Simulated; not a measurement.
# Ga₇P₈: nudged elastic band (part 1 of 3)

Ga₇P₈ (defect cell, 15 atoms in the cell), computed with DFT with PBE, PAW plane waves, no spin polarisation.

The structure derives from an entry of the Crystallography Open Database. Figures and captions count atoms from 1; the log counts them from 0 in places.

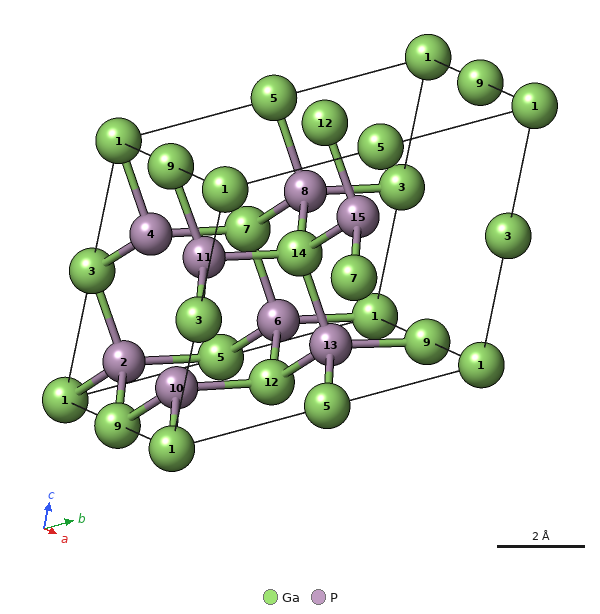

Figure 1. The starting structure (ball-and-stick view of the cell of the calculation, seen slightly off an axis; atoms are numbered from 1 in the order of the input). Near neighbours in the crystal (not all of them lie inside the picture): Ga has 4 P at 2.30 to 2.40 Å; P has 4 Ga at 2.30 to 2.40 Å; P has 3 Ga at 2.31 to 2.37 Å.

## Input
```yaml
crystal:
  lattice:
    - [0.0, 5.40656, 5.40656]
    - [5.40656, 0.0, 5.40656]
    - [5.40656, 5.40656, 0.0]
  atoms:
    - { symbol: Ga, position: [-0.00230918, 0.00249173, -0.00124905] }
    - { symbol: P, position: [0.12220135, 0.1267023, 0.12963934] }
    - { symbol: Ga, position: [0.00217047, 0.00172715, 0.49798] }
    - { symbol: P, position: [0.12436677, 0.1282368, 0.62187535] }
    - { symbol: Ga, position: [-0.00315846, 0.50423018, 0.00197568] }
    - { symbol: P, position: [0.11953767, 0.62680678, 0.12637306] }
    - { symbol: Ga, position: [-0.00039779, 0.50455768, 0.4964646] }
    - { symbol: P, position: [0.12370695, 0.62688502, 0.62555837] }
    - { symbol: Ga, position: [0.50718821, -0.00406717, -0.00198176] }
    - { symbol: P, position: [0.62754912, 0.12366979, 0.12526451] }
    - { symbol: P, position: [0.62274899, 0.12788258, 0.62599938] }
    - { symbol: Ga, position: [0.49589753, 0.49694125, 0.00191949] }
    - { symbol: P, position: [0.62008421, 0.62349476, 0.12881505] }
    - { symbol: Ga, position: [0.50342174, 0.49853524, 0.49950009] }
    - { symbol: P, position: [0.62890347, 0.62324434, 0.62474337] }
kpoints:
  mp_grid: { grid: [2, 2, 2] }
magnetization:
  spin_polarized: false
scf:
  occupations: { method: fermi_dirac, width: 0.1 }
hamiltonian:
  pseudopotentials: { kind: paw }
  xc: pbe
basis:
  ecutwfc: 420
neb:
  images: 5
  relax_end_points: true
  climbing: true
  f_tol: 0.1
  max_iterations: 40
  order_check: false
  final_atoms:
    - { symbol: Ga, position: [-0.00230918, 0.00249173, -0.00124905] }
    - { symbol: P, position: [0.12220135, 0.1267023, 0.12963934] }
    - { symbol: Ga, position: [0.00217047, 0.00172715, 0.49798] }
    - { symbol: P, position: [0.12436677, 0.1282368, 0.62187535] }
    - { symbol: Ga, position: [-0.00315846, 0.50423018, 0.00197568] }
    - { symbol: P, position: [0.11953767, 0.62680678, 0.12637306] }
    - { symbol: Ga, position: [-0.00039779, 0.50455768, 0.4964646] }
    - { symbol: P, position: [0.12370695, 0.62688502, 0.62555837] }
    - { symbol: Ga, position: [0.50718821, -0.00406717, -0.00198176] }
    - { symbol: P, position: [0.62754912, 0.12366979, 0.12526451] }
    - { symbol: P, position: [0.62274899, 0.12788258, 0.62599938] }
    - { symbol: Ga, position: [0.49589753, 0.49694125, 0.00191949] }
    - { symbol: P, position: [0.62008421, 0.62349476, 0.12881505] }
    - { symbol: Ga, position: [0.50228544, 0.00014371, 0.49811747] }
    - { symbol: P, position: [0.62890347, 0.62324434, 0.62474337] }
```

Machine: 4 threads of Arm Neoverse V2, 24 GiB of memory available, shared host.

Command:
```bash
dft run input.yaml --threads 4 --pin off --max-ram 8192MiB --backend cpu --events-out ev --progress --plain --runs-dir out
```

## The program's output
```
Warning: neb: disabling space-group detection — the band's intermediate images generally break the endpoint symmetry, so no spatial operation reduces the k-mesh or symmetrises the density, except that a semilocal band can use its path's symmetry ahead of convergence; time reversal is kept, so that k and −k are solved as one point where they differ and the mesh holds both, and exact exchange and, on two spinor components, a DFT+U term hold to it where the run has them: on two components no moment then forms, and a state that bears one, which a typed moment (crystal.atoms[].spin; refused beside efield: under a hybrid functional) reaches, can lie lower, under hf by electronvolts; crystal.symmetry.detect: false (a key that needs symmetry detection or time reversal refuses this as the deck is read) with time_reversal: false beside it drops time reversal too
Engine: dft, aarch64-unknown-linux-gnu
Pseudopotentials: kind: paw
Pseudopotential: Ga, paw, valence charge 13, recommended cutoff 420 eV (normal), Ga.paw
Pseudopotential: P, paw, valence charge 5, recommended cutoff 420 eV (normal), P.paw
Functional definition: PBE
  parameter kappa = 0.804
  parameter beta = 0.06672455060314922
  exchange = pbe_x(kappa = kappa, mu = beta*pi^2/3)
  correlation = pbe_c(beta = beta)
parallel-image band execution: 4 concurrent image workers
NEB image 0
Crystal: 15 atoms, lattice volume = 316.077 Å³
Basis set: ecut = 420 eV, 6183 PW (Γ), exchange–correlation on 108×108×108 points (8 copies of the dense FFT grid, shifted against one another)
Bands: 81, of which v1, the nominal top of the filled ones, is band 66 counted from 1 (65 counted from 0)
Symmetry: 1 space group operations
k-points: 8
Non-local potential: Ga, projectors of the file, l = 0: 2, l = 1: 2, l = 2: 3, l = 3: 1
Non-local potential: P, projectors of the file, l = 0: 2, l = 1: 2, l = 2: 2
PAW form: soft (Blöchl's): semilocal exchange-correlation on the pseudo side does not see the compensation charge
PAW one-centre angular grid: Ga, 590 points (default); XC on 64 Gauss nodes
PAW one-centre angular grid: P, 110 points (default); XC on 64 Gauss nodes
Initial density: superposition of atomic densities (neutral atoms: chi_scale 0, normalization atom), corrected by the library's trained network
Initial wavefunctions: pseudopotential atomic-orbital guess
Functional: x = pbe(κ = 0.804, μ = 0.2195149727645171), c = pbe(β = 0.06672455060314922)
SCF iter   1: F=—  HF=-32528.687114 eV  |F-HF|=—  |Δ(HF+E_count)|=         —  Δρ=2.68e-3  dr2=5.96e-2  ethr=1.77e-3  ⟨swp⟩=8.1  Hψ=2956  notcnv=0  defer=18
preconditioner: auto → Kerker (q_TF=auto, 2.356 Å⁻¹)  [metal: Δε(μ)=0.238 eV  Ē_g=13.637 eV  σ=0.100 eV  W_gap=0.50  n_scr=64 (ndim 8)  ℏωp=23.9 eV  f_vac=0.006  D(μ)=5.57/eV (n_scr^D=26)]
SCF iter   2: F=—  HF=-32528.663661 eV  |F-HF|=—  |Δ(HF+E_count)|=   2.35e-2  Δρ=1.65e-3  dr2=3.01e-2  ethr=4.55e-5  ⟨swp⟩=2.0  Hψ=1247  notcnv=0  defer=21
SCF iter   3: F=—  HF=-32528.660589 eV  |F-HF|=—  |Δ(HF+E_count)|=   3.07e-3  Δρ=1.39e-3  dr2=1.01e-2  ethr=2.30e-5  ⟨swp⟩=2.0  Hψ=1134  notcnv=0  defer=21
SCF iter   4: F=—  HF=-32528.655446 eV  |F-HF|=—  |Δ(HF+E_count)|=   5.14e-3  Δρ=5.74e-4  dr2=2.20e-3  ethr=7.69e-6  ⟨swp⟩=2.0  Hψ=1135  notcnv=0  defer=21
SCF iter   5: F=—  HF=-32528.655060 eV  |F-HF|=—  |Δ(HF+E_count)|=   3.86e-4  Δρ=2.21e-4  dr2=4.51e-4  ethr=1.68e-6  ⟨swp⟩=2.0  Hψ=1153  notcnv=0  defer=21
SCF iter   6: F=—  HF=-32528.655027 eV  |F-HF|=—  |Δ(HF+E_count)|=   3.24e-5  Δρ=1.05e-4  dr2=5.71e-5  ethr=3.44e-7  ⟨swp⟩=3.0  Hψ=1292  notcnv=0  defer=21
SCF iter   7: F=—  HF=-32528.654996 eV  |F-HF|=—  |Δ(HF+E_count)|=   3.10e-5  Δρ=5.75e-5  dr2=1.64e-5  ethr=4.36e-8  ⟨swp⟩=2.0  Hψ=823  notcnv=0  defer=26
SCF iter   8: F=—  HF=-32528.654996 eV  |F-HF|=—  |Δ(HF+E_count)|=   4.70e-7  Δρ=2.59e-5  dr2=2.90e-6  ethr=1.25e-8  ⟨swp⟩=2.0  Hψ=1164  notcnv=0  defer=28
SCF iter   9: F=—  HF=-32528.654995 eV  |F-HF|=—  |Δ(HF+E_count)|=   3.81e-7  Δρ=1.30e-5  dr2=4.38e-7  ethr=2.21e-9  ⟨swp⟩=2.0  Hψ=1150  notcnv=0  defer=30
SCF iter  10: F=—  HF=-32528.654995 eV  |F-HF|=—  |Δ(HF+E_count)|=   7.89e-8  Δρ=4.72e-6  dr2=1.13e-7  ethr=7.63e-11  ⟨swp⟩=5.0  Hψ=2440  notcnv=0
SCF iter  11: F=-32528.654995 eV  HF=-32528.654995 eV  |F-HF|=1.05e-8  |Δ(HF+E_count)|=   7.87e-8  Δρ=1.45e-6  dr2=1.05e-8  ethr=7.63e-11  ⟨swp⟩=4.1  Hψ=1965  notcnv=0
SCF 1 converged in 11 iterations: F = -32528.654995 eV  dr2 = 1.05e-8
  greatest PAW one-centre occupation: 0.994 electrons in one spin orbital (limit 2), on the Ga atom at site 8 (counted from 0), in its partial waves of l = 2
NSCF: frozen V_eff on 8 k-points
NEB image 6
SCF iter   1: F=—  HF=-32528.706957 eV  |F-HF|=—  |Δ(HF+E_count)|=         —  Δρ=2.68e-3  dr2=5.97e-2  ethr=1.77e-3  ⟨swp⟩=7.9  Hψ=2837  notcnv=0  defer=18
preconditioner: auto → Kerker (q_TF=auto, 2.356 Å⁻¹)  [metal: Δε(μ)=0.220 eV  Ē_g=13.630 eV  σ=0.100 eV  W_gap=0.46  n_scr=64 (ndim 8)  ℏωp=23.9 eV  f_vac=0.006  D(μ)=5.52/eV (n_scr^D=26)]
SCF iter   2: F=—  HF=-32528.682154 eV  |F-HF|=—  |Δ(HF+E_count)|=   2.48e-2  Δρ=1.64e-3  dr2=2.99e-2  ethr=4.55e-5  ⟨swp⟩=2.0  Hψ=1264  notcnv=0  defer=22
SCF iter   3: F=—  HF=-32528.679176 eV  |F-HF|=—  |Δ(HF+E_count)|=   2.98e-3  Δρ=1.41e-3  dr2=1.01e-2  ethr=2.28e-5  ⟨swp⟩=2.0  Hψ=1142  notcnv=0  defer=22
SCF iter   4: F=—  HF=-32528.673930 eV  |F-HF|=—  |Δ(HF+E_count)|=   5.25e-3  Δρ=5.67e-4  dr2=2.22e-3  ethr=7.68e-6  ⟨swp⟩=2.0  Hψ=1150  notcnv=0  defer=22
SCF iter   5: F=—  HF=-32528.673533 eV  |F-HF|=—  |Δ(HF+E_count)|=   3.97e-4  Δρ=2.21e-4  dr2=4.32e-4  ethr=1.69e-6  ⟨swp⟩=2.0  Hψ=1139  notcnv=0  defer=22
SCF iter   6: F=—  HF=-32528.673490 eV  |F-HF|=—  |Δ(HF+E_count)|=   4.28e-5  Δρ=1.01e-4  dr2=5.32e-5  ethr=3.30e-7  ⟨swp⟩=3.0  Hψ=1330  notcnv=0  defer=22
SCF iter   7: F=—  HF=-32528.673475 eV  |F-HF|=—  |Δ(HF+E_count)|=   1.52e-5  Δρ=5.57e-5  dr2=1.38e-5  ethr=4.06e-8  ⟨swp⟩=2.0  Hψ=834  notcnv=0  defer=25
SCF iter   8: F=—  HF=-32528.673474 eV  |F-HF|=—  |Δ(HF+E_count)|=   6.13e-7  Δρ=2.49e-5  dr2=2.51e-6  ethr=1.05e-8  ⟨swp⟩=2.0  Hψ=1193  notcnv=0  defer=25
SCF iter   9: F=—  HF=-32528.673473 eV  |F-HF|=—  |Δ(HF+E_count)|=   6.17e-7  Δρ=1.22e-5  dr2=3.81e-7  ethr=1.92e-9  ⟨swp⟩=2.0  Hψ=1164  notcnv=0  defer=27
SCF iter  10: F=—  HF=-32528.673473 eV  |F-HF|=—  |Δ(HF+E_count)|=   4.94e-8  Δρ=4.45e-6  dr2=1.07e-7  ethr=7.63e-11  ⟨swp⟩=5.0  Hψ=2427  notcnv=0
SCF iter  11: F=-32528.673473 eV  HF=-32528.673473 eV  |F-HF|=8.57e-9  |Δ(HF+E_count)|=   6.41e-8  Δρ=1.42e-6  dr2=9.74e-9  ethr=7.63e-11  ⟨swp⟩=4.1  Hψ=1964  notcnv=0
SCF 2 converged in 11 iterations: F = -32528.673473 eV  dr2 = 9.74e-9
[... from here on the iterations of each SCF are left out, up to the last one ...]
NSCF: frozen V_eff on 8 k-points
NEB end point (image 0): max|allowed force component| = 5.573e-1 eV/Å (the criterion of neb.relax_end_points is 2.000e-2)
NEB end point (image 6): max|allowed force component| = 5.281e-1 eV/Å (the criterion of neb.relax_end_points is 2.000e-2)
NEB image 0, for its relaxation
Initial density: handed on by an earlier stage of this run
Initial wavefunctions: those handed on with the density
preconditioner: auto → Kerker (q_TF=auto, 2.356 Å⁻¹)  [metal: Δε(μ)=0.237 eV  Ē_g=13.632 eV  σ=0.100 eV  W_gap=0.50  n_scr=64 (ndim 8)  ℏωp=23.9 eV  f_vac=0.007  D(μ)=5.59/eV (n_scr^D=26)]
SCF 3 converged in 2 iterations: F = -32528.654995 eV  dr2 = 6.23e-9
NEB image 0, for its relaxation
preconditioner: auto → Resta (q_TF=auto, 2.356 Å⁻¹)  ε∞=4.1  [insulator: Δε(μ)=0.265 eV  Ē_g=13.598 eV  σ=0.100 eV  W_gap=0.54  n_scr=64 (ndim 8)  ℏωp=23.9 eV  f_vac=0.005  D(μ)=5.34/eV (n_scr^D=26)  ε∞_Penn≈4.1]
SCF 4 converged in 7 iterations: F = -32528.781576 eV  dr2 = 1.26e-8
NEB image 0, for its relaxation
preconditioner: auto → Resta (q_TF=auto, 2.356 Å⁻¹)  ε∞=4.1  [insulator: Δε(μ)=0.297 eV  Ē_g=13.573 eV  σ=0.100 eV  W_gap=0.60  n_scr=64 (ndim 8)  ℏωp=23.9 eV  f_vac=0.005  D(μ)=5.33/eV (n_scr^D=26)  ε∞_Penn≈4.1]
SCF 5 converged in 6 iterations: F = -32528.798072 eV  dr2 = 9.39e-8
NEB image 0
preconditioner: auto → Resta (q_TF=auto, 2.356 Å⁻¹)  ε∞=4.1  [insulator: Δε(μ)=0.300 eV  Ē_g=13.571 eV  σ=0.100 eV  W_gap=0.60  n_scr=64 (ndim 8)  ℏωp=23.9 eV  f_vac=0.004  D(μ)=5.36/eV (n_scr^D=26)  ε∞_Penn≈4.1]
SCF 6 converged in 6 iterations: F = -32528.798072 eV  dr2 = 1.98e-12
NSCF: frozen V_eff on 8 k-points
NEB end point (image 0): relaxed in 15 SCF iterations, 0.143076 eV lower, largest move of an atom 0.107 Å; not tested for a saddle point
NEB image 6, for its relaxation
preconditioner: auto → Kerker (q_TF=auto, 2.356 Å⁻¹)  [metal: Δε(μ)=0.218 eV  Ē_g=13.626 eV  σ=0.100 eV  W_gap=0.46  n_scr=64 (ndim 8)  ℏωp=23.9 eV  f_vac=0.006  D(μ)=5.54/eV (n_scr^D=26)]
SCF 7 converged in 2 iterations: F = -32528.673473 eV  dr2 = 5.46e-9
NEB image 6, for its relaxation
preconditioner: auto → Resta (q_TF=auto, 2.356 Å⁻¹)  ε∞=4.1  [insulator: Δε(μ)=0.263 eV  Ē_g=13.594 eV  σ=0.100 eV  W_gap=0.54  n_scr=64 (ndim 8)  ℏωp=23.9 eV  f_vac=0.005  D(μ)=5.32/eV (n_scr^D=26)  ε∞_Penn≈4.1]
SCF 8 converged in 7 iterations: F = -32528.784513 eV  dr2 = 1.27e-8
NEB image 6, for its relaxation
preconditioner: auto → Resta (q_TF=auto, 2.356 Å⁻¹)  ε∞=4.1  [insulator: Δε(μ)=0.298 eV  Ē_g=13.570 eV  σ=0.100 eV  W_gap=0.60  n_scr=64 (ndim 8)  ℏωp=23.9 eV  f_vac=0.004  D(μ)=5.34/eV (n_scr^D=26)  ε∞_Penn≈4.1]
SCF 9 converged in 6 iterations: F = -32528.798031 eV  dr2 = 8.36e-8
NEB image 6
preconditioner: auto → Resta (q_TF=auto, 2.356 Å⁻¹)  ε∞=4.1  [insulator: Δε(μ)=0.302 eV  Ē_g=13.568 eV  σ=0.100 eV  W_gap=0.60  n_scr=64 (ndim 8)  ℏωp=23.9 eV  f_vac=0.004  D(μ)=5.37/eV (n_scr^D=26)  ε∞_Penn≈4.1]
SCF 10 converged in 6 iterations: F = -32528.798031 eV  dr2 = 1.51e-12
NSCF: frozen V_eff on 8 k-points
NEB end point (image 6): relaxed in 15 SCF iterations, 0.124557 eV lower, largest move of an atom 0.104 Å; not tested for a saddle point
NEB image 1
preconditioner: auto → Kerker (q_TF=auto, 2.356 Å⁻¹)  [metal: Δε(μ)=0.063 eV  Ē_g=13.572 eV  σ=0.100 eV  W_gap=0.16  n_scr=64 (ndim 8)  ℏωp=23.9 eV  f_vac=0.005  D(μ)=5.19/eV (n_scr^D=26)]
SCF 11 converged in 10 iterations: F = -32526.276158 eV  dr2 = 1.77e-8
NEB image 2
preconditioner: auto → Kerker (q_TF=auto, 2.356 Å⁻¹)  [metal: Δε(μ)=0.033 eV  Ē_g=13.688 eV  σ=0.100 eV  W_gap=0.08  n_scr=64 (ndim 8)  ℏωp=23.9 eV  f_vac=0.006  D(μ)=5.82/eV (n_scr^D=26)]
SCF 12 converged in 10 iterations: F = -32513.993389 eV  dr2 = 5.72e-8
NEB image 3
preconditioner: auto → Kerker (q_TF=auto, 2.356 Å⁻¹)  [metal: Δε(μ)=0.060 eV  Ē_g=13.802 eV  σ=0.100 eV  W_gap=0.15  n_scr=64 (ndim 8)  ℏωp=23.9 eV  f_vac=0.008  D(μ)=7.79/eV (n_scr^D=58)]
SCF 13 converged in 11 iterations: F = -32501.647232 eV  dr2 = 2.53e-8
NEB image 4
preconditioner: auto → Kerker (q_TF=auto, 2.356 Å⁻¹)  [metal: Δε(μ)=0.015 eV  Ē_g=13.698 eV  σ=0.100 eV  W_gap=0.04  n_scr=64 (ndim 8)  ℏωp=23.9 eV  f_vac=0.006  D(μ)=5.82/eV (n_scr^D=26)]
SCF 14 converged in 10 iterations: F = -32514.026172 eV  dr2 = 5.98e-8
NEB image 5
preconditioner: auto → Kerker (q_TF=auto, 2.356 Å⁻¹)  [metal: Δε(μ)=0.063 eV  Ē_g=13.570 eV  σ=0.100 eV  W_gap=0.16  n_scr=64 (ndim 8)  ℏωp=23.9 eV  f_vac=0.005  D(μ)=5.19/eV (n_scr^D=26)]
SCF 15 converged in 10 iterations: F = -32526.285281 eV  dr2 = 1.82e-8
NEB iter   1: max|band force component| = 9.071e1 eV/Å  barrier→ = 27.1508 eV  barrier← = 27.1508 eV  Δτ_max = 0.1987 Å  (85 SCF iters)
NEB image 1
preconditioner: auto → Kerker (q_TF=auto, 2.356 Å⁻¹)  [metal: Δε(μ)=0.172 eV  Ē_g=13.554 eV  σ=0.100 eV  W_gap=0.40  n_scr=64 (ndim 8)  ℏωp=23.9 eV  f_vac=0.004  D(μ)=5.43/eV (n_scr^D=26)]
SCF 16 converged in 10 iterations: F = -32528.107250 eV  dr2 = 2.03e-8
```

Time and hardware: the run behind this (15 atoms in its input) took 5.6 min on 4 threads of Arm Neoverse V2. The machine was shared with other jobs. The program was a development build.
